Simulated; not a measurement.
# MgBH (singlet): the correlation ladder at scale of all distances = 1.489, cc-pVDZ, part 2 of 2

Gaussian basis; cc-pVDZ, core rule «outside noble gas», up to 6 orbitals frozen. The steps go on from the part before.

## Step 8: CCSDT(Q) on UHF

Input file in.yaml:

```yaml
crystal:
  periodic: [false, false, false]
  atoms:
    - {symbol: B, position_ang: [0.000000, -0.282710, 2.368772]}
    - {symbol: Mg, position_ang: [0.000000, 0.067258, -1.181097]}
    - {symbol: H, position_ang: [0.000000, 1.410469, 3.073375]}
basis:
  gaussian: {orbitals: cc-pVDZ}
magnetization: {spin_polarized: true, initial_magnetization: 0}
correlation: {method: ccsdt_q, electrons: outside_noble_gas}
```

Run with:

```console
> dft run in.yaml --threads 1 --pin off --events-out ev --progress --plain --max-ram 2393MiB
```

Standard output:

```text
Functional definition: HF
  name "HF"
  cite "Fock, Z. Phys. 61, 126 (1930) doi:10.1007/BF01340294"
  parent pbe
  exchange = exact_x
  correlation = 0
662 factors; integrals over basis functions are off by at most 1.5e-7 eV
mean field evaluation 1: about -6112.9118 eV, gradient 6.6e0 eV
mean field evaluation 2: about -6112.9173 eV, gradient 6.6e0 eV
mean field evaluation 4: about -6113.6726 eV, gradient 7.5e-1 eV
mean field evaluation 8: about -6113.6873 eV, gradient 9.7e-4 eV
mean field evaluation 16: about -6113.7339 eV, gradient 4.1e-1 eV
mean field evaluation 32: about -6113.7497 eV, gradient 2.7e-3 eV
mean field evaluation 64: about -6113.6449 eV, gradient 1.3e0 eV
mean field evaluation 96: about -6110.5541 eV, gradient 6.2e0 eV
mean field evaluation 128: about -6113.1028 eV, gradient 4.2e0 eV
mean field evaluation 160: about -6113.7643 eV, gradient 1.4e-1 eV
mean field evaluation 192: about -6110.2937 eV, gradient 4.8e0 eV
mean field evaluation 224: about -6112.8059 eV, gradient 1.5e-1 eV
mean field evaluation 256: about -6112.7459 eV, gradient 1.1e-1 eV
mean field evaluation 288: about -6112.7499 eV, gradient 3.8e-2 eV
mean field evaluation 320: about -6112.8091 eV, gradient 3.2e-2 eV
mean field evaluation 352: about -6113.7645 eV, gradient 4.8e-2 eV
mean field evaluation 384: about -6111.1517 eV, gradient 3.4e-1 eV
mean field evaluation 416: about -6111.1488 eV, gradient 8.8e-1 eV
mean field evaluation 448: about -6110.9458 eV, gradient 6.5e-1 eV
mean field evaluation 480: about -6111.1057 eV, gradient 1.2e0 eV
mean field evaluation 512: about -6110.6970 eV, gradient 2.0e0 eV
mean field evaluation 544: about -6110.9937 eV, gradient 1.3e0 eV
mean field evaluation 576: about -6110.2118 eV, gradient 3.0e0 eV
mean field -6113.76489979 eV, -224.6767160085 hartree, gradient 5.8e-9 eV, S^2 0.434075; 13 other end points of the search recorded, 0 dependent functions left out
determinant -6113.76489979 eV, -224.6767160085 hartree, with singles and doubles -6117.25963126 eV, -224.8051450212 hartree
determinant -6112.80949274 eV, -224.6416054471 hartree, with singles and doubles -6115.48595356 eV, -224.7399635679 hartree
determinant -6112.75010456 eV, -224.6394229718 hartree, with singles and doubles -6115.42877237 eV, -224.7378621981 hartree
determinant -6113.68731298 eV, -224.6738647460 hartree, with singles and doubles -6117.31566985 eV, -224.8072044015 hartree
6 core orbitals not correlated: weight in the atoms' cores, before any rotation towards them, 1.000 or more for the frozen orbitals, at most 0.000 for the correlated occupied ones
reference -6113.76489979 eV, -224.6767160085 hartree; 3, 3 occupied and 28, 28 virtual orbitals, 662 factors
second order -2.14826296 eV of doubles, -0.00000000 eV of singles
cycle   1  -2.75867850 eV  change   -6.1e-1 eV  update   1.1e-1
cycle   2  -3.27495867 eV  change   -5.2e-1 eV  update   6.9e-2
cycle   3  -3.42625097 eV  change   -1.5e-1 eV  update   4.3e-2
cycle   4  -3.53450965 eV  change   -1.1e-1 eV  update   3.2e-2
cycle   5  -3.59007595 eV  change   -5.6e-2 eV  update   2.2e-2
cycle   6  -3.62334193 eV  change   -3.3e-2 eV  update   1.4e-2
cycle   7  -3.63474950 eV  change   -1.1e-2 eV  update   8.9e-3
cycle   8  -3.65343853 eV  change   -1.9e-2 eV  update   5.3e-3
cycle   9  -3.65669333 eV  change   -3.3e-3 eV  update   3.1e-3
cycle  10  -3.65391467 eV  change    2.8e-3 eV  update   1.7e-3
cycle  11  -3.65489633 eV  change   -9.8e-4 eV  update   9.1e-4
cycle  12  -3.65475276 eV  change    1.4e-4 eV  update   5.1e-4
cycle  13  -3.65537911 eV  change   -6.3e-4 eV  update   2.8e-4
cycle  14  -3.65547022 eV  change   -9.1e-5 eV  update   1.6e-4
cycle  15  -3.65533529 eV  change    1.3e-4 eV  update   9.2e-5
cycle  16  -3.65527326 eV  change    6.2e-5 eV  update   5.2e-5
cycle  17  -3.65524851 eV  change    2.5e-5 eV  update   2.8e-5
cycle  18  -3.65525130 eV  change   -2.8e-6 eV  update   1.7e-5
cycle  19  -3.65526383 eV  change   -1.3e-5 eV  update   1.0e-5
cycle  20  -3.65527063 eV  change   -6.8e-6 eV  update   5.9e-6
cycle  21  -3.65527414 eV  change   -3.5e-6 eV  update   4.1e-6
cycle  22  -3.65527879 eV  change   -4.6e-6 eV  update   3.1e-6
cycle  23  -3.65528348 eV  change   -4.7e-6 eV  update   2.2e-6
cycle  24  -3.65528750 eV  change   -4.0e-6 eV  update   1.3e-6
cycle  25  -3.65528938 eV  change   -1.9e-6 eV  update   7.1e-7
cycle  26  -3.65529029 eV  change   -9.1e-7 eV  update   4.6e-7
cycle  27  -3.65529069 eV  change   -4.0e-7 eV  update   3.1e-7
perturbative correction -0.00422000 eV, -0.0001550821 hartree
Total energy: -6117.42441048 eV, -224.8112005459 hartree
```

Wall time 11 s (1 thread of Intel Xeon at 2.60GHz, shared host).

From the report: ⟨S²⟩ of the determinant 0.434 (pure singlet: 0.00); correlation -3.6595 eV; T1 0.122; largest double amplitude 0.15.

## Step 9: CASSCF and MRCISD+Q, 2 electrons in 2 orbitals

in.yaml, as its differences from that of step 8:

```diff
@@ -8,3 +8,2 @@
   gaussian: {orbitals: cc-pVDZ}
-magnetization: {spin_polarized: true, initial_magnetization: 0}
-correlation: {method: ccsdt_q, electrons: outside_noble_gas}
+correlation: {method: fic_mrcisd_q, electrons: outside_noble_gas, active_space: {window: {electrons: 2, orbitals: 2}}}
```

The command is unchanged.

Standard output:

```text
Functional definition: HF
  name "HF"
  cite "Fock, Z. Phys. 61, 126 (1930) doi:10.1007/BF01340294"
  parent pbe
  exchange = exact_x
  correlation = 0
343 factors; integrals over basis functions are off by at most 6.5e-4 eV
mean field evaluation 1: about -6112.9142 eV, gradient 9.4e0 eV
mean field evaluation 2: about -6112.9146 eV, gradient 9.4e0 eV
mean field evaluation 4: about -6113.6738 eV, gradient 1.1e0 eV
mean field evaluation 8: about -6113.6873 eV, gradient 4.3e-4 eV
mean field evaluation 16: about -6113.6852 eV, gradient 3.8e-1 eV
mean field evaluation 32: about -6107.0877 eV, gradient 2.7e0 eV
mean field -6113.68731017 eV, -224.6738646426 hartree, gradient 1.8e-6 eV, S^2 0.000000; 5 other end points of the search recorded, 0 dependent functions left out; unrestricted orbitals would lower it
reference -6113.68731017 eV, -224.6738646426 hartree; 9, 9 occupied and 28, 28 virtual orbitals, 343 factors
state -6114.52141597 eV, -224.7045174653 hartree
contracted CI cycle   1: correlation 0.00000000 eV, 0.0000000000 hartree, residual 9.03e0 eV
contracted CI cycle   2: correlation -2.47806567 eV, -0.0910672337 hartree, residual 2.15e0 eV
contracted CI cycle   3: correlation -2.63066730 eV, -0.0966752402 hartree, residual 8.45e-1 eV
contracted CI cycle   4: correlation -2.65046382 eV, -0.0974027488 hartree, residual 3.32e-1 eV
contracted CI cycle   5: correlation -2.65428106 eV, -0.0975430300 hartree, residual 1.47e-1 eV
contracted CI cycle   6: correlation -2.65509651 eV, -0.0975729972 hartree, residual 7.47e-2 eV
contracted CI cycle   7: correlation -2.65529242 eV, -0.0975801966 hartree, residual 3.28e-2 eV
contracted CI cycle   8: correlation -2.65532906 eV, -0.0975815431 hartree, residual 1.48e-2 eV
contracted CI cycle   9: correlation -2.65533685 eV, -0.0975818294 hartree, residual 6.71e-3 eV
contracted CI cycle  10: correlation -2.65533820 eV, -0.0975818791 hartree, residual 3.17e-3 eV
contracted CI cycle  11: correlation -2.65533856 eV, -0.0975818921 hartree, residual 1.76e-3 eV
contracted CI cycle  12: correlation -2.65533866 eV, -0.0975818960 hartree, residual 8.49e-4 eV
contracted CI cycle  13: correlation -2.65533868 eV, -0.0975818968 hartree, residual 3.46e-4 eV
state -6114.52141597 eV, -224.7045174653 hartree; corrected -6117.51757416 eV, -224.8146242480 hartree
state -6114.04106758 eV, -224.6868649876 hartree
contracted CI cycle   1: correlation 0.00000000 eV, 0.0000000000 hartree, residual 1.00e1 eV
contracted CI cycle   2: correlation -2.80989362 eV, -0.1032616859 hartree, residual 2.57e0 eV
contracted CI cycle   3: correlation -3.01619476 eV, -0.1108431130 hartree, residual 8.76e-1 eV
contracted CI cycle   4: correlation -3.03845779 eV, -0.1116612642 hartree, residual 2.87e-1 eV
contracted CI cycle   5: correlation -3.04067643 eV, -0.1117427979 hartree, residual 8.98e-2 eV
contracted CI cycle   6: correlation -3.04094106 eV, -0.1117525229 hartree, residual 3.30e-2 eV
contracted CI cycle   7: correlation -3.04097753 eV, -0.1117538629 hartree, residual 1.26e-2 eV
contracted CI cycle   8: correlation -3.04098302 eV, -0.1117540649 hartree, residual 5.96e-3 eV
contracted CI cycle   9: correlation -3.04098425 eV, -0.1117541099 hartree, residual 3.04e-3 eV
contracted CI cycle  10: correlation -3.04098462 eV, -0.1117541234 hartree, residual 1.55e-3 eV
contracted CI cycle  11: correlation -3.04098469 eV, -0.1117541261 hartree, residual 6.89e-4 eV
state -6114.04106758 eV, -224.6868649876 hartree; corrected -6117.50051176 eV, -224.8139972164 hartree
state -6114.52141597 eV, -224.7045174653 hartree; corrected -6117.51757416 eV, -224.8146242480 hartree
Total energy: -6117.51757416 eV, -224.8146242480 hartree
```

It took 1.1 s on 1 thread of Intel Xeon at 2.60GHz, shared host.

From the report: 4 determinants; active occupations 1.91, 0.09.

## Step 10: CASSCF and NEVPT2, 2 electrons in 2 orbitals

in.yaml, as its differences from that of step 9:

```diff
@@ -8,2 +8,2 @@
   gaussian: {orbitals: cc-pVDZ}
-correlation: {method: fic_mrcisd_q, electrons: outside_noble_gas, active_space: {window: {electrons: 2, orbitals: 2}}}
+correlation: {method: sc_nevpt2, electrons: outside_noble_gas, active_space: {window: {electrons: 2, orbitals: 2}}}
```

Launched as before.

Standard output:

```text
Functional definition: HF
  name "HF"
  cite "Fock, Z. Phys. 61, 126 (1930) doi:10.1007/BF01340294"
  parent pbe
  exchange = exact_x
  correlation = 0
343 factors; integrals over basis functions are off by at most 6.5e-4 eV
mean field evaluation 1: about -6112.9142 eV, gradient 9.4e0 eV
mean field evaluation 2: about -6112.9146 eV, gradient 9.4e0 eV
mean field evaluation 4: about -6113.6738 eV, gradient 1.1e0 eV
mean field evaluation 8: about -6113.6873 eV, gradient 4.3e-4 eV
mean field evaluation 16: about -6113.6852 eV, gradient 3.8e-1 eV
mean field evaluation 32: about -6107.0877 eV, gradient 2.7e0 eV
mean field -6113.68731017 eV, -224.6738646426 hartree, gradient 1.8e-6 eV, S^2 0.000000; 5 other end points of the search recorded, 0 dependent functions left out; unrestricted orbitals would lower it
reference -6113.68731017 eV, -224.6738646426 hartree; 9, 9 occupied and 28, 28 virtual orbitals, 343 factors
state -6114.52141597 eV, -224.7045174653 hartree
state -6114.52141597 eV, -224.7045174653 hartree; corrected -6116.39398434 eV, -224.7733330837 hartree
state -6114.04106758 eV, -224.6868649876 hartree
state -6114.04106758 eV, -224.6868649876 hartree; corrected -6116.14046058 eV, -224.7640162574 hartree
state -6114.52141597 eV, -224.7045174653 hartree; corrected -6116.39398434 eV, -224.7733330837 hartree
Total energy: -6116.39398434 eV, -224.7733330837 hartree
```

It took 0.87 s on 1 thread of Intel Xeon at 2.60GHz, shared host.

From the report: 4 determinants; active occupations 1.91, 0.09.

## Step 11: CASSCF and MRCISD+Q, 6 electrons in 9 orbitals

in.yaml, as its differences from that of step 10:

```diff
@@ -8,2 +8,2 @@
   gaussian: {orbitals: cc-pVDZ}
-correlation: {method: sc_nevpt2, electrons: outside_noble_gas, active_space: {window: {electrons: 2, orbitals: 2}}}
+correlation: {method: fic_mrcisd_q, electrons: outside_noble_gas, active_space: {window: {electrons: 6, orbitals: 9}, shells: [{species: B, l: s, shell: 2}, {species: B, l: p, shell: 2}, {species: H, l: s, shell: 1}, {species: Mg, l: s, shell: 3}, {species: Mg, l: p, shell: 3}]}}
```

Launched as before.

Standard output:

```text
Functional definition: HF
  name "HF"
  cite "Fock, Z. Phys. 61, 126 (1930) doi:10.1007/BF01340294"
  parent pbe
  exchange = exact_x
  correlation = 0
662 factors; integrals over basis functions are off by at most 1.5e-7 eV
mean field evaluation 1: about -6112.9142 eV, gradient 9.4e0 eV
mean field evaluation 2: about -6112.9146 eV, gradient 9.4e0 eV
mean field evaluation 4: about -6113.6738 eV, gradient 1.1e0 eV
mean field evaluation 8: about -6113.6873 eV, gradient 4.4e-4 eV
mean field evaluation 16: about -6113.6852 eV, gradient 3.8e-1 eV
mean field evaluation 32: about -6107.0881 eV, gradient 2.7e0 eV
mean field -6113.68731298 eV, -224.6738647460 hartree, gradient 2.2e-6 eV, S^2 0.000000; 5 other end points of the search recorded, 0 dependent functions left out; unrestricted orbitals would lower it
reference -6113.68731298 eV, -224.6738647460 hartree; 9, 9 occupied and 28, 28 virtual orbitals, 662 factors
state -6116.43459887 eV, -224.7748256402 hartree
contracted CI cycle   1: correlation 0.00000000 eV, 0.0000000000 hartree, residual 6.49e0 eV
contracted CI cycle   2: correlation -0.89158791 eV, -0.0327652515 hartree, residual 1.52e0 eV
contracted CI cycle   3: correlation -0.93613166 eV, -0.0344022040 hartree, residual 3.32e-1 eV
contracted CI cycle   4: correlation -0.93825745 eV, -0.0344803252 hartree, residual 7.68e-2 eV
contracted CI cycle   5: correlation -0.93838664 eV, -0.0344850729 hartree, residual 2.04e-2 eV
contracted CI cycle   6: correlation -0.93839572 eV, -0.0344854066 hartree, residual 5.64e-3 eV
contracted CI cycle   7: correlation -0.93839641 eV, -0.0344854321 hartree, residual 1.50e-3 eV
contracted CI cycle   8: correlation -0.93839646 eV, -0.0344854338 hartree, residual 4.27e-4 eV
state -6116.43459887 eV, -224.7748256402 hartree; corrected -6117.39606549 eV, -224.8101588869 hartree
Total energy: -6117.39606549 eV, -224.8101588869 hartree
Checks for a lower state left out: starts, orbital_swaps
```

It took 4.5 s on 1 thread of Intel Xeon at 2.60GHz, shared host; peak memory 0.35 GiB.

From the report: 3,528 determinants; active occupations 1.93, 1.87, 1.84, 0.09, 0.08, 0.07, 0.05, 0.05, 0.04.

## Step 12: CASSCF and NEVPT2, 6 electrons in 9 orbitals

Input file in.yaml:

```yaml
crystal:
  periodic: [false, false, false]
  atoms:
    - {symbol: B, position_ang: [0.000000, -0.282710, 2.368772]}
    - {symbol: Mg, position_ang: [0.000000, 0.067258, -1.181097]}
    - {symbol: H, position_ang: [0.000000, 1.410469, 3.073375]}
basis:
  gaussian: {orbitals: cc-pVDZ}
correlation: {method: sc_nevpt2, electrons: outside_noble_gas, active_space: {window: {electrons: 6, orbitals: 9}, shells: [{species: B, l: s, shell: 2}, {species: B, l: p, shell: 2}, {species: H, l: s, shell: 1}, {species: Mg, l: s, shell: 3}, {species: Mg, l: p, shell: 3}]}}
```

Launched as before.

Standard output:

```text
Functional definition: HF
  name "HF"
  cite "Fock, Z. Phys. 61, 126 (1930) doi:10.1007/BF01340294"
  parent pbe
  exchange = exact_x
  correlation = 0
662 factors; integrals over basis functions are off by at most 1.5e-7 eV
mean field evaluation 1: about -6112.9142 eV, gradient 9.4e0 eV
mean field evaluation 2: about -6112.9146 eV, gradient 9.4e0 eV
mean field evaluation 4: about -6113.6738 eV, gradient 1.1e0 eV
mean field evaluation 8: about -6113.6873 eV, gradient 4.4e-4 eV
mean field evaluation 16: about -6113.6852 eV, gradient 3.8e-1 eV
mean field evaluation 32: about -6107.0881 eV, gradient 2.7e0 eV
mean field -6113.68731298 eV, -224.6738647460 hartree, gradient 2.2e-6 eV, S^2 0.000000; 5 other end points of the search recorded, 0 dependent functions left out; unrestricted orbitals would lower it
reference -6113.68731298 eV, -224.6738647460 hartree; 9, 9 occupied and 28, 28 virtual orbitals, 662 factors
state -6116.43459887 eV, -224.7748256402 hartree
state -6116.43459887 eV, -224.7748256402 hartree; corrected -6117.10378367 eV, -224.7994177278 hartree
Total energy: -6117.10378367 eV, -224.7994177278 hartree
Checks for a lower state left out: starts, orbital_swaps
```

Run time: 3 s. Hardware: 1 thread of Intel Xeon at 2.60GHz, shared host.

From the report: 3,528 determinants; active occupations 1.93, 1.87, 1.84, 0.09, 0.08, 0.07, 0.05, 0.05, 0.04.

## Step 13: Full CI

Input file in.yaml:

```yaml
crystal:
  periodic: [false, false, false]
  atoms:
    - {symbol: B, position_ang: [0.000000, -0.282710, 2.368772]}
    - {symbol: Mg, position_ang: [0.000000, 0.067258, -1.181097]}
    - {symbol: H, position_ang: [0.000000, 1.410469, 3.073375]}
basis:
  gaussian: {orbitals: cc-pVDZ}
correlation: {method: fci, electrons: outside_noble_gas}
```

Launched as before.

Standard output:

```text
Functional definition: HF
  name "HF"
  cite "Fock, Z. Phys. 61, 126 (1930) doi:10.1007/BF01340294"
  parent pbe
  exchange = exact_x
  correlation = 0
662 factors; integrals over basis functions are off by at most 1.5e-7 eV
mean field evaluation 1: about -6112.9142 eV, gradient 9.4e0 eV
mean field evaluation 2: about -6112.9146 eV, gradient 9.4e0 eV
mean field evaluation 4: about -6113.6738 eV, gradient 1.1e0 eV
mean field evaluation 8: about -6113.6873 eV, gradient 4.4e-4 eV
mean field evaluation 16: about -6113.6852 eV, gradient 3.8e-1 eV
mean field evaluation 32: about -6107.0881 eV, gradient 2.7e0 eV
mean field -6113.68731298 eV, -224.6738647460 hartree, gradient 2.2e-6 eV, S^2 0.000000; 5 other end points of the search recorded, 0 dependent functions left out; unrestricted orbitals would lower it
6 core orbitals not correlated: weight in the atoms' cores, before any rotation towards them, 1.000 or more for the frozen orbitals, at most 0.000 for the correlated occupied ones
reference -6113.68731298 eV, -224.6738647460 hartree; 3, 3 occupied and 28, 28 virtual orbitals, 662 factors
state -6117.42407831 eV, -224.8111883388 hartree
Total energy: -6117.42407831 eV, -224.8111883388 hartree
```

Wall time 49 s (1 thread of Intel Xeon at 2.60GHz, shared host); peak memory 1.1 GiB.

From the report: 10,116,793 determinants, symmetry A'.

## Step 14: Natural occupations

Natural occupations of the FCI state about the gap (report; correlated orbitals 1 to 10): 1.911, 1.866, 1.837, 0.095, 0.074, 0.058, 0.042, 0.042, 0.037, 0.007. The count of effectively unpaired electrons, Σ n²(2 − n)², is 0.27; a single determinant of this spin has 0.

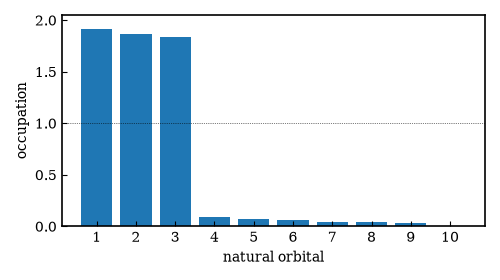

Natural occupations of the FCI state.

## Step 15: Misses and costs

The yardstick is full CI for this spin, exact in this basis with these frozen cores. Rows without a time are mean-field rows or come out of runs for another level: lower rungs of the coupled-cluster runs, CASSCF and MRCISD of the multireference runs, or the Hartree-Fock search.

Differences are taken before rounding.

| method | energy from the lowest RHF (kJ/mol) | from FCI (kJ/mol) | time |
| --- | --- | --- | --- |
| RHF | 0.0 | +360.5 |  |
| UHF | -7.5 | +353.1 |  |
| RMP2 | -237.0 | +123.6 |  |
| UMP2 | -214.8 | +145.8 |  |
| CISD | -320.6 | +40.0 | 0.57 s |
| RCCSD | -350.0 | +10.5 |  |
| UCCSD | -348.5 | +12.1 |  |
| RCCSD(T) | -358.0 | +2.6 | 0.6 s |
| UCCSD(T) | -357.6 | +3.0 | 4.3 s |
| BCCD(T) | -357.9 | +2.7 | 0.72 s |
| RCCSDT | -360.3 | +0.3 |  |
| UCCSDT | -360.2 | +0.4 |  |
| RCCSDT(Q) | -360.5 | 0.0 | 2.2 s |
| UCCSDT(Q) | -360.6 | 0.0 | 11 s |
| CASSCF pair | -80.5 | +280.1 |  |
| NEVPT2 pair | -261.2 | +99.4 | 0.87 s |
| MRCISD pair | -336.7 | +23.9 |  |
| MRCISD+Q pair | -369.6 | -9.0 | 1.1 s |
| CASSCF valence | -265.1 | +95.5 |  |
| NEVPT2 valence | -329.6 | +30.9 | 3 s |
| MRCISD valence | -355.6 | +4.9 |  |
| MRCISD+Q valence | -357.8 | +2.7 | 4.5 s |
| FCI | -360.5 | 0 | 49 s |

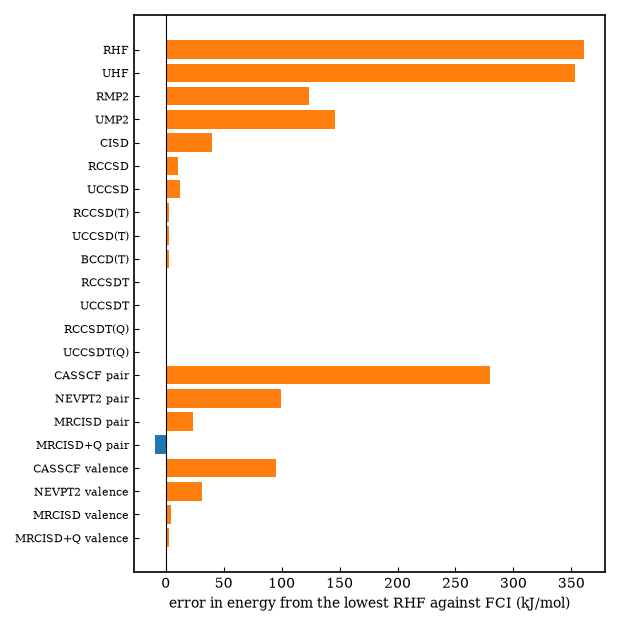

Deviations from FCI, method by method.

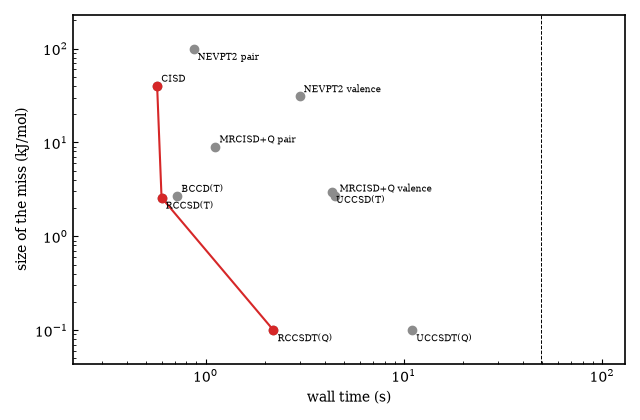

Miss against cost. Red marks the levels that no quicker level drawn beats (of those quicker than the yardstick), and the dashed line is the time of FCI. Misses under 0.1 kJ/mol are drawn at that value. Times are from a shared host.

## Step 16: Results

What follows sums up all 2 parts.

```
                         quantity                                                                                value
          FCI from the RHF energy                                                                           -3.7368 eV
                    RMP2 from FCI                                                                        +123.6 kJ/mol
                    UMP2 from FCI                                                                        +145.8 kJ/mol
                   RCCSD from FCI                                                                         +10.5 kJ/mol
                RCCSD(T) from FCI                                                                          +2.6 kJ/mol
                UCCSD(T) from FCI                                                                          +3.0 kJ/mol
               RCCSDT(Q) from FCI                                                                           0.0 kJ/mol
               UCCSDT(Q) from FCI                                                                           0.0 kJ/mol
             NEVPT2 pair from FCI                                                                         +99.4 kJ/mol
           MRCISD+Q pair from FCI                                                                          -9.0 kJ/mol
          NEVPT2 valence from FCI                                                                         +30.9 kJ/mol
levels within 1 kcal/mol (43 meV)  RCCSD(T), UCCSD(T), BCCD(T), RCCSDT, UCCSDT, RCCSDT(Q), UCCSDT(Q), MRCISD+Q valence
                    T1 diagnostic                                                                                0.020
   effectively unpaired electrons                                                                                 0.27
```

RCCSD(T) misses by +2.6 kJ/mol, 0.7 % of the correlation energy. MRCISD+Q pair falls below full CI: the +Q correction isn't variational, and the cores differ from full CI's. The occupations show static correlation (0.27 effectively unpaired electrons where one determinant has 0). Of the multireference levels listed MRCISD+Q valence comes nearest in total energy (+2.7 kJ/mol), which doesn't show that its space is the better one. These misses are within one basis, not against nature.

RCCSDT(Q) reaches 0.0 kJ/mol from the reference in 2.2 s, where FCI took 49 s; the quickest level in the cost chart, CISD, takes 0.57 s and misses by 40.0 kJ/mol.
